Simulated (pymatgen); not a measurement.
# VBiO₄: X-ray powder diffraction

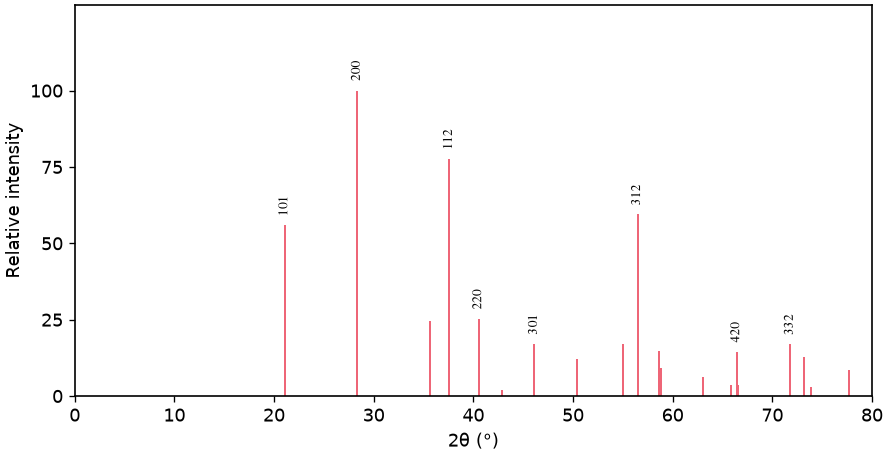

Dreyerite (VBiO₄), tetragonal, space group I4₁/amd (No. 141), with a = 7.303 Å and c = 6.584 Å. This is a computed pattern, not a measured one: kinematic X-ray intensities for Co Kα₁ radiation (1.7890 Å) from 0° to 80°, with the atoms at rest and neutral spherical atoms. Lines under 1 % of the strongest are left out.

The highest line, (200), stands at 2θ = 28.36° (d = 3.651 Å). The next strongest, (112) at 37.60°, reaches 78 % of it. In a cubic cell (400) and (004) would coincide; here they stand at 58.67° and 65.83°, since c falls short of a by 9.8 %. Six lines reach a fifth of the strongest: (101), (200), (211), (112), (220) and (312). For every line h + k + l is even: the cell is body-centred, and the other reflections cancel.

The nine strongest lines:

```
2θ (°)  d (Å)  hkl  planes  relative intensity
 21.08  4.890  101       8                  56
 28.36  3.651  200       4                 100
 35.60  2.926  211      16                  24
 37.60  2.776  112       8                  78
 40.54  2.582  220       4                  25
 46.13  2.283  301       8                  17
 55.04  1.936  321      16                  17
 56.47  1.891  312      16                  60
 71.80  1.525  332       8                  17
```

Run time: 1.6 s on 1 thread of Arm Neoverse V1, shared host (pymatgen, X-ray powder pattern, VBiO4).
